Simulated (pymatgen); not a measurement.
# MgB₄: X-ray and neutron lines compared

MgB₄, orthorhombic, space group Pnma (No. 62); a = 5.464 Å, b = 4.428 Å and c = 7.472 Å. Both patterns were computed from this one structure by kinematic theory, for Cu Kα₁ radiation (1.5406 Å) and neutrons of 1.5402 Å (nuclear scattering alone). The axis Q = 4π sin θ/λ doesn’t depend on the wavelength, so lines of the same planes stand at the same place.

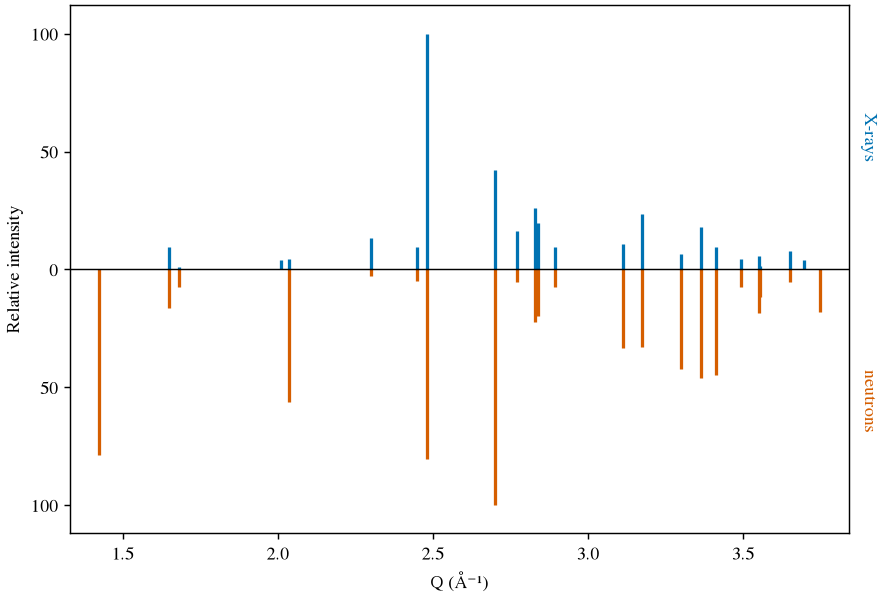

In the range that both cover, (112) (d = 2.531 Å) is the strongest line with X-rays and (210) (d = 2.325 Å) with neutrons. (210) goes from 42 % with X-rays to 100 % with neutrons. X-rays scatter from electrons, so Mg with 12 of them outweighs B with 5, and the atoms' scattering falls off towards high Q. Neutrons scatter from nuclei, without such a fall-off, and with scattering lengths that have nothing to do with the number of electrons: 5.4 fm for Mg and 5.3 fm for B. Both patterns are scaled to their strongest line in the range shown; lines under about 2 % are missing.

What the underlying runs cost (pymatgen, MgB4), all on 1 thread of Arm Neoverse V1, shared host:

| run | wall time |
| --- | --- |
| X-ray powder pattern | 1.5 s |
| neutron powder pattern | 1.6 s |
